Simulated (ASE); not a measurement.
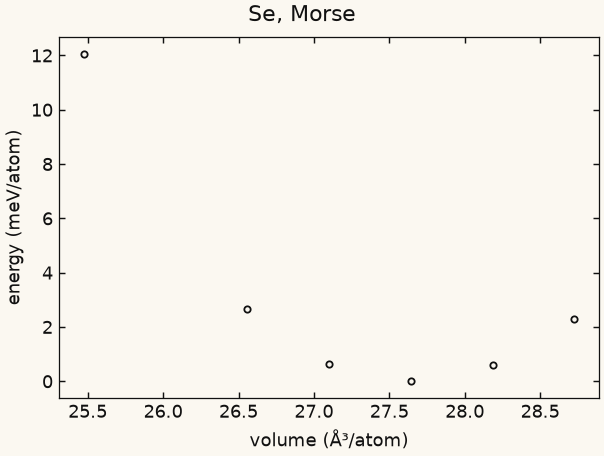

Plotted: energy against volume for Se, space group P3_221 (No. 154).

The given structure:
```
CELL_PARAMETERS angstrom
4.35517 0.00000 0.00000
-2.17759 3.77169 0.00000
0.00000 0.00000 4.94945
ATOMIC_POSITIONS crystal
Se 0.78300 0.78300 0.50000
Se 0.00000 0.21700 0.83333
Se 0.21700 0.00000 0.16667
```

Calculation (ASE ASE 3.29.0): interatomic potential or force field; energies at scaled volumes of the given cell, shape and fractions fixed unless a setting frees them, counted from the fit's minimum, third-order Birch-Murnaghan fit.

method Morse; potentials Morse.

The point at volume 26.02 Å³/atom is left out of the plot. What does the calculation give there?

```json
{"volume (Å³/atom)": "26.02", "energy (meV/atom)": "6.40"}
```

Note: pair parameters drawn not fitted; shape and atomic fractions are frozen while scaling, which makes layered, chain and framework solids too stiff.

Cost: the ASE run behind this needed 0.61 s of wall time on one thread of Arm Neoverse V1. The host was shared with other jobs.
